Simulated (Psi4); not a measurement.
# M06-2X/cc-pVTZ run of HCN (hydrogen cyanide)

Aim: the vertical singlet–triplet gap of HCN (hydrogen cyanide) at M06-2X/cc-pVTZ, from 2 runs. 

The results are computed with Psi4 1.11.

**What was measured.**

From NIST CCCBDB, for the gas: dipole moment 2.98 D.

The results are compared with them further down.

## Step 1: The structure to begin with

HCN has 3 atoms, charge 0, and is taken as a singlet. SMILES: `C#N`. Geometry: relaxed at PBE0-D4/def2-TZVP.

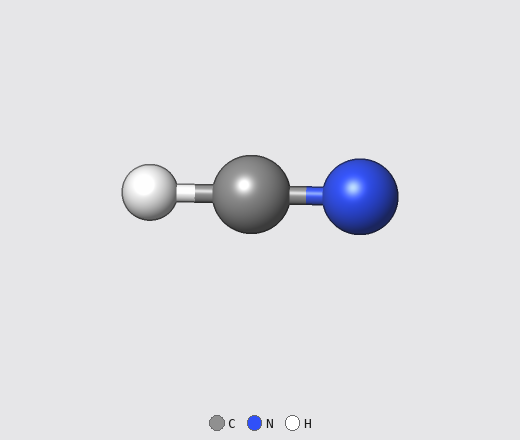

Viewed from a chosen angle; carbon grey, nitrogen blue, hydrogen white.

## Step 2: Energy and gradient at M06-2X/cc-pVTZ

The input, chn.json:

```json
{
 "schema_name": "qcschema_input",
 "schema_version": 1,
 "molecule": {
  "schema_name": "qcschema_molecule",
  "schema_version": 2,
  "symbols": ["C", "N", "H"],
  "geometry": [-0.01058247, -0.04610932, -0.01058247, 0.47621098, 2.00499942, 0.48225811, -0.46562852, -1.9588901, -0.47148667],
  "molecular_charge": 0,
  "molecular_multiplicity": 1,
  "fix_symmetry": "c1",
  "fix_com": true,
  "fix_orientation": true
 },
 "driver": "gradient",
 "model": {
  "method": "m06-2x",
  "basis": "cc-pVTZ"
 },
 "keywords": {
  "puream": true,
  "e_convergence": 1e-09,
  "d_convergence": 1e-08,
  "scf_type": "pk",
  "dft_radial_points": 99,
  "dft_spherical_points": 590,
  "scf_properties": ["DIPOLE", "MAYER_INDICES", "QUADRUPOLE"]
 }
}
```

Run with:

```sh
$ psi4 --qcschema chn.json -n 1 --memory 1600MB
```

stdout:

```text
[...]
  Running in c1 symmetry.
[...]
  Nuclear repulsion =   24.044168538358168
[...]
  Multiplicity = 1
[...]
  Nalpha       = 7
  Nbeta        = 7
[...]
    Number of basis functions: 74
[...]
   @RKS iter   1:   -93.33337937561151   -6.10391e-01   6.24068e-03 DIIS/ADIIS
[...]
   @RKS iter   9:   -93.42264254875339   -7.61702e-12   4.56727e-09 DIIS
[...]
    Orbital Energies [Eh]
    ---------------------
    Doubly Occupied:
       1A    -14.775994     2A    -10.593176     3A     -1.035251
       4A     -0.687080     5A     -0.465102     6A     -0.435070
       7A     -0.435070
[...]
  @RKS Final Energy:   -93.42264254875339
   => Energetics <=
    Nuclear Repulsion Energy =             24.0441685383581678
    One-Electron Energy =                -173.0735127750617721
    Two-Electron Energy =                  61.6703537460621618
    DFT Exchange-Correlation Energy =      -6.0636520581119582
    Empirical Dispersion Energy =           0.0000000000000000
    VV10 Nonlocal Energy =                  0.0000000000000000
    Total Energy =                        -93.4226425487533874
[...]
 Multipole Moments:
 ------------------------------------------------------------------------------------
     Multipole            Electronic (a.u.)      Nuclear  (a.u.)        Total (a.u.)
 ------------------------------------------------------------------------------------
 L = 1.  Multiply by 2.5417464519 to convert [e a0] to [Debye]
 Dipole X            :         -3.0732825            2.8043535           -0.2689290
 Dipole Y            :        -12.9314237           11.7994499           -1.1319738
 Dipole Z            :         -3.1131473            2.8408253           -0.2723221
 Magnitude           :                                                    1.1949255
 L = 2.  Multiply by 1.3450342976 to convert [e a0^2] to [Debye ang]
 Quadrupole XX       :        -10.5552308            1.8049201           -8.7503107
 Quadrupole XY       :         -7.7168853            7.5986620           -0.1182233
[...]
  -Total Gradient:
     Atom            X                  Y                   Z
    ------   -----------------  -----------------  -----------------
       1       -0.001245886882    -0.005402066757    -0.001254494137
       2        0.001712453572     0.007286705716     0.001730516212
       3       -0.000470153435    -0.001900015843    -0.000479641480
[...]
```

The result, in JSON:

```text
{
 "driver": "gradient",
 "model": {
  "method": "m06-2x",
  "basis": "cc-pVTZ"
 },
 "success": true,
 "return_result": [-0.0012458868821609848, -0.0054020667567440395, -0.0012544941369508275, 0.0017124535720243889, 0.007286705715505382, 0.0017305162120872103, -0.0004701534349896286, -0.001900015842873748, -0.00047964148021390277],
 "properties": {
  "calcinfo_nbasis": 74,
  "calcinfo_nmo": 74,
  "calcinfo_nalpha": 7,
  "calcinfo_nbeta": 7,
  "calcinfo_natom": 3,
  "nuclear_repulsion_energy": 24.044168538358168,
  "return_energy": -93.42264254875339,
  "return_gradient": [-0.0012458868821609848, -0.0054020667567440395, -0.0012544941369508275, 0.0017124535720243889, 0.007286705715505382, 0.0017305162120872103, -0.0004701534349896286, -0.001900015842873748, -0.00047964148021390277],
  "scf_one_electron_energy": -173.07351277506177,
  "scf_two_electron_energy": 61.67035374606216,
  "scf_xc_energy": -6.063652058111958,
  "scf_dipole_moment": [-0.268929019065304, -1.1319738163306479, -0.2723220563284059],
  "scf_total_energy": -93.42264254875339,
  "scf_total_gradient": [-0.0012458868821609848, -0.0054020667567440395, -0.0012544941369508275, 0.0017124535720243889, 0.007286705715505382, 0.0017305162120872103, -0.0004701534349896286, -0.001900015842873748, -0.00047964148021390277],
  "scf_iterations": 9
 }
}
```

It took 38 s on 1 thread of AMD EPYC (Zen 3), shared host; peak memory 1.1 GiB.

## Step 3: The triplet: the energy at UM06-2X/cc-pVTZ

The input, job.py:

```python
import psi4

psi4.set_memory('1600 MB')
psi4.set_num_threads(1)
psi4.core.set_output_file('output.dat', False)

geom = psi4.geometry("""
0 3
C     -0.01058247    -0.04610932    -0.01058247
N      0.47621098     2.00499942     0.48225811
H     -0.46562852    -1.95889010    -0.47148667
units bohr
symmetry c1
no_reorient
no_com
""")

options = {'basis': 'cc-pVTZ', 'reference': 'uks', 'puream': True, 'e_convergence': 1e-09, 'd_convergence': 1e-08, 'scf_type': 'pk', 'dft_radial_points': 99, 'dft_spherical_points': 590, 'maxiter': 100}
psi4.set_options(options)

e_tot, wfn = psi4.energy('m06-2x', molecule=geom, return_wfn=True)
psi4.oeprop(wfn, 'WIBERG_LOWDIN_INDICES', 'MAYER_INDICES', 'QUADRUPOLE', title='M06-2X')
print('E =', round(e_tot, 9))
for k, v in sorted(psi4.core.scalar_variables().items()):
    print(f'{k:45s} {v:18.10f}')
```

Run with:

```sh
$ python job.py
```

output.dat:

```text
[...]
  Running in c1 symmetry.
[...]
  Nuclear repulsion =   24.044168538358168
[...]
  Multiplicity = 3
[...]
  Nalpha       = 8
  Nbeta        = 6
[...]
    Number of basis functions: 74
[...]
   @UKS iter   1:   -93.05791899464820   -3.34931e-01   5.58835e-03 DIIS/ADIIS
[...]
   @UKS iter  14:   -93.13179788108962   -3.33955e-12   5.72364e-09 DIIS
[...]
   @S^2 Observed:                2.011581431E+00
[...]
    Orbital Energies [Eh]
    ---------------------
    Alpha Occupied:
       1A    -14.832644     2A    -10.591788     3A     -1.082809
       4A     -0.686362     5A     -0.594790     6A     -0.505874
       7A     -0.479209     8A     -0.154791
    Alpha Virtual:
       9A      0.034877    10A      0.100569    11A      0.165398
      12A      0.338541    13A      0.340997    14A      0.366064
      15A      0.453465    16A      0.503989    17A      0.539062
      18A      0.550100    19A      0.676854    20A      0.681280
      21A      0.736256    22A      0.738477    23A      0.827733
      24A      0.959743    25A      1.186674    26A      1.188203
[...]
  @UKS Final Energy:   -93.13179788108962
   => Energetics <=
    Nuclear Repulsion Energy =             24.0441685383581678
    One-Electron Energy =                -172.5264449165078418
    Two-Electron Energy =                  61.4048845548324920
    DFT Exchange-Correlation Energy =      -6.0544060577724466
    Empirical Dispersion Energy =           0.0000000000000000
    VV10 Nonlocal Energy =                  0.0000000000000000
    Total Energy =                        -93.1317978810896250
[...]
 Multipole Moments:
 ------------------------------------------------------------------------------------
     Multipole            Electronic (a.u.)      Nuclear  (a.u.)        Total (a.u.)
 ------------------------------------------------------------------------------------
 L = 1.  Multiply by 2.5417464519 to convert [e a0] to [Debye]
 Dipole X            :         -2.8471747            2.8043535           -0.0428211
 Dipole Y            :        -11.9771869           11.7994499           -0.1777370
 Dipole Z            :         -2.8842995            2.8408253           -0.0434743
 Magnitude           :                                                    0.1879205
 L = 2.  Multiply by 1.3450342976 to convert [e a0^2] to [Debye ang]
 Quadrupole XX       :        -10.8558771            1.8049201           -9.0509569
 Quadrupole XY       :         -6.8704191            7.5986620            0.7282429
[...]
```

On the terminal:

```text
E = -93.131797881
CURRENT ENERGY                                    -93.1317978811
CURRENT REFERENCE ENERGY                          -93.1317978811
DD SOLVATION ENERGY                                 0.0000000000
DFT FUNCTIONAL TOTAL ENERGY                       -93.1317978811
DFT TOTAL ENERGY                                  -93.1317978811
DFT VV10 ENERGY                                     0.0000000000
DFT XC ENERGY                                      -6.0544060578
GRID ELECTRONS ALPHA                                8.0000000067
GRID ELECTRONS BETA                                 6.0000000056
GRID ELECTRONS TOTAL                               14.0000000123
NUCLEAR REPULSION ENERGY                           24.0441685384
ONE-ELECTRON ENERGY                              -172.5264449165
PCM POLARIZATION ENERGY                             0.0000000000
PE ENERGY                                           0.0000000000
SCF ITERATION ENERGY                              -93.1317978811
SCF ITERATIONS                                     14.0000000000
SCF TOTAL ENERGY                                  -93.1317978811
TWO-ELECTRON ENERGY                                61.4048845548
XC GRID RADIAL POINTS                              99.0000000000
XC GRID SPHERICAL POINTS                          590.0000000000
XC GRID TOTAL POINTS                           168210.0000000000
```

Run time: 65 s. Hardware: 1 thread of AMD EPYC (Zen 3), shared host; peak memory 1.1 GiB.

## Step 4: Summary of results

At M06-2X/cc-pVTZ:

```
                                        quantity         value
                           singlet: total energy  -93.42264 Eh
                          singlet: dipole moment        3.04 D
                            singlet: HOMO energy     -11.84 eV
                            singlet: LUMO energy       1.57 eV
                          singlet: HOMO–LUMO gap      13.41 eV
               singlet: largest force on an atom    0.395 eV/Å
                           triplet: total energy  -93.13180 Eh
                          triplet: dipole moment        0.48 D
     triplet: HOMO energy (highest over α and β)      -4.21 eV
                                   triplet: ⟨S²⟩         2.012
vertical energy of the triplet above the singlet      7.914 eV
```

At this shape the triplet lies 7.91 eV (183 kcal/mol) above the singlet. The largest force (singlet) is 0.40 eV/Å: the shape isn't a stationary point for this species at this level. At M06-2X/cc-pVTZ: Experiment gives 2.98 D for the dipole moment (NIST CCCBDB), so the computed value is 0.06 D (1.9 %) too high.
